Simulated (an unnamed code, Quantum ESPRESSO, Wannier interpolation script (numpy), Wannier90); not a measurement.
# BaHg: Hall conductivities by two programs, part 2 of 2

Aim: run one cell of BaHg through two programs and see how far the Hall conductivities agree.

unnamed code, and Quantum ESPRESSO with Wannier90; PBEsol, plane waves, spinors with spin–orbit coupling; Wannier interpolation.

So far. Step 4 (Interpolation on dense meshes): On the meshes from coarse to fine the spin Hall component z:xy at 300 K reads 63, 63 and 63 (hbar/e) S/cm. The last step changes it by under 1 %, so at the Fermi energy the sum has settled for this model. Step 5 (Self-consistent run, Quantum ESPRESSO): The run, held to time reversal, converged; its Fermi energy lies at 10.07 eV on this program's zero.

### 9. Berry-phase sums

Level of this step: Wannier interpolation of PBEsol plane-wave DFT on spinors with spin-orbit coupling, PseudoDojo norm-conserving fully relativistic potentials; rigid bands, intrinsic parts (Wannier interpolation script (numpy)).

The same sums are made on Wannier90's model.

A script takes Wannier90's subspace and gauge as they are, with no iterations of its own, and reads the exact spin matrices. Pairs of states closer than 0.02 eV are damped in the spin and orbital sums (the key broadening serves the optics alone). Meshes are rounded to multiples of the Wannier mesh, and the results are averaged over the point group, which imposes its zeros and equalities. The key l_leaves_out drops the listed p shells from the orbital operator. 

Contents of berry.in:

```
seed = w
model = wannier90
reduce_mesh = true
fermi_energy = 10.06920
temperature = 300
threads = 2
electrons = 14
meshes = 24 24 24  52 52 52  76 76 76
outer_window = 1.74 33.8
frozen_window = 1.74 13.07
l_leaves_out = 2 5  # p shells of the metals
broadening = 0.05
```

On the command line:

```console
python berry.py berry.in
```

The log of the run:

```text
Wannier interpolation of Berry-phase quantities

 bands 74, functions 36, k-points 64 (4 4 4), neighbours 6
 states in the outer window: 66 to 72; frozen: 18 to 22
 subspace: Omega_I = 52.2367 A^2 [...]; least singular value of the projections 1.52e-02; [...]; share on the trial orbitals 0.9141
 total spread 89.2452 A^2
   n      centre (A)                     spread (A^2)
   1    0.0000    0.0000    0.0000     4.3204
   2    0.0000    0.0000    0.0000     4.3204
   3    0.0000    0.0000    0.0000     4.8409
   4    0.0000    0.0000    0.0000     4.8409
   5    0.0000    0.0000    0.0000     4.8416
   6    0.0000    0.0000    0.0000     4.8416
[...]
sums are averaged over 96 operations of the point group (48 with time reversal)
 Fermi level of the model for 14 electrons at 300 K: 9.9618 eV (-107 meV from the typed one)
 model ready after 6 s

 anomalous Hall conductivity at the Fermi level (S/cm)
   mesh            T = 0: yz          zx          xy    |  T: yz          zx          xy       seconds   points summed
   24   24   24          0.0         0.0         0.0  |         0.0         0.0         0.0      20.0     13824
   52   52   52          0.0         0.0         0.0  |         0.0         0.0         0.0       8.0      5376
   76   76   76          0.0         0.0         0.0  |         0.0         0.0         0.0      20.4     14080
 mesh 24 24 24: spin Hall z:xy x:yz y:zx      53.9      53.9      53.9; orbital    1280.0    1280.0    1280.0; Nernst   0.000   0.000   0.000
 mesh 52 52 52: spin Hall z:xy x:yz y:zx      54.0      54.0      54.0; orbital    1279.9    1279.9    1279.9; Nernst   0.000   0.000   0.000
 mesh 76 76 76: spin Hall z:xy x:yz y:zx      53.8      53.8      53.8; orbital    1280.0    1280.0    1280.0; Nernst   0.000   0.000   0.000
 largest part removed by the averaging on the shifted mesh 24 24 24 (noise of model and mesh): ahc 0, shc 3, ohc 4

 at the Fermi level, T = 300 K: states below 14.000, density of states 1.340 /eV a cell
[...]
plasma energies xx yy zz (eV):    4.382    4.382    4.382
[...]
spin Hall conductivity ((hbar/e) S/cm); rows current, columns field
   x         0.0        0.0        0.0
             0.0        0.0       53.8
             0.0      -53.8        0.0
   y         0.0        0.0      -53.8
             0.0        0.0        0.0
            53.8        0.0        0.0
   z         0.0       53.8        0.0
           -53.8        0.0        0.0
             0.0        0.0        0.0
 orbital (atom-centred) Hall conductivity ((hbar/e) S/cm); rows current, columns field
   x         0.0        0.0        0.0
             0.0        0.0     1280.0
             0.0    -1280.0        0.0
   y         0.0        0.0    -1280.0
             0.0        0.0        0.0
          1280.0        0.0        0.0
   z         0.0     1280.0        0.0
         -1280.0        0.0        0.0
             0.0        0.0        0.0
[...]
done after 54 s
```

Elapsed: 55 s, on 2 threads of Arm Neoverse V1, shared host; peak memory 0.36 GiB; 1.8 min of CPU time.

Counting electrons on the dense mesh moves the Fermi energy by -107 meV from the typed one; the mesh and smearing of the self-consistent run and the miss of the model all enter. All sums of the script use the moved value.

The model follows the run's bands within 1.5 eV of the Fermi energy to 20 meV r.m.s. and 85 meV at worst, inside the 50 and 400 meV that were set as limits.

On the meshes from coarse to fine the spin Hall component z:xy at 300 K reads 54, 54 and 54 (hbar/e) S/cm. The last step changes it by under 1 %, so at the Fermi energy the sum has settled for this model.

### 10. Side by side

Potentials: PAW in the unnamed code, norm-conserving in Quantum ESPRESSO. Cutoffs 420 and 612.3 eV, self-consistent meshes 5×5×5 and 5×5×5, smearing 0.05 and 0.05 eV.

```csv
quantity,unnamed code,Quantum ESPRESSO
spin Hall conductivity ((hbar/e) S/cm),63,54
"miss along the path near the Fermi energy, r.m.s. (eV)",0.03239,0.0203
```

The runs together, line z:xy. Spin Hall conductivity, z:xy against shift of the Fermi energy, zero at the neutral filling; values in (hbar/e) S/cm:

```
shift of the Fermi energy (eV)  unnamed  Quantum ESPRESSO
                          -1.4    6.40              5.00
                          -1.2    35.3              35.8
                          -1.0    53.4              53.4
                          -0.8     0.9               0.3
                          -0.6   -17.1             -14.7
                          -0.4      -6              -1.3
                          -0.2    28.8              31.1
                           0.0    63.2              53.8
                           0.2     101              72.9
                           0.4     163               106
                           0.6     273               187
                           0.8     234               254
                           1.0     -48               8.8
                           1.2   -1.50              46.6
                           1.4    19.9              59.0
```

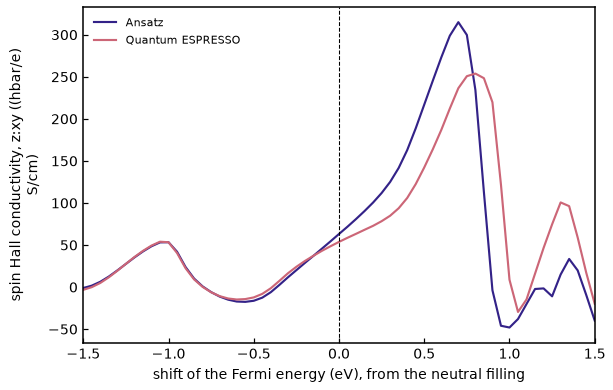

Spin Hall conductivity, z:xy against shift of the Fermi energy.

### 11. By hand

The volume an atom is 36.48 Å³, and its cube root, d = 3.32 Å, serves as a length scale. One conductance quantum over that length gives (e²/h)/d = 3.874×10⁻⁵ S / 3.32×10⁻⁸ cm = 1167 S/cm. The computed 54 (ħ/e) × S/cm is 0.05 of that. For a sample with a resistivity of 50 μΩ cm (σ = 2×10⁴ S/cm, a value assumed for the example) the spin Hall angle, θ = (2e/ħ) σ_s/σ, would be 2 × 54/20000 = 0.54 %; authors who leave out the factor 2 quote half of that.

### 12. What came out

* spin Hall conductivity, the unnamed code: 63 (hbar/e) S/cm
* spin Hall conductivity, Quantum ESPRESSO: 54 (hbar/e) S/cm

In words: The spin Hall conductivities, 63 and 54, differ by 14 % of the larger. Over the scan the two curves (z:xy) lie furthest apart at a shift of 0.90 eV (-3.7 against 220), which is 71 % of the larger curve's peak. Both models are summed by one script on like meshes, so this tests the states and the Wannier functions, not the sum. The spin operators differ too: projected for the unnamed code, exact for Quantum ESPRESSO. postw90, at 0 K, on coarse meshes and at the typed Fermi energy (+107 meV from the one used above), gives a spin Hall component z:xy of 19.4 on 12×12×12; sums at 0 K on such meshes scatter, so these are rough checks. The orbital Hall values in the logs, 1348 and 1280, rest on different operators (the key l_leaves_out is set in one alone) and can't be compared. Only the intrinsic part is computed; wherever there are carriers, scattering adds side-jump and skew parts of either sign. The cell comes from a database of computed structures and need not be a phase that has been made.

[Logs and program files are shortened in this print: banners, set-up blocks, solver, clock and traceback lines can be left out without a mark of their own.]

[Logs are printed without paths, hosts, clocks, repeated set-up lines and the standing remarks that a program may print on its own settings, such as how far it seeks lower states.]

[Hosts, paths, dates, database ids (printed as entryN), source tags and the programs' standing remarks are cut or masked in the printed files.]

[Where a cell is said to come from a database of computed structures, the database is the Materials Project.]

[Lattice constants of own cells that a recipe calls measured were typed without a cited source.]

[This study's Quantum ESPRESSO runs used version 7.5.]
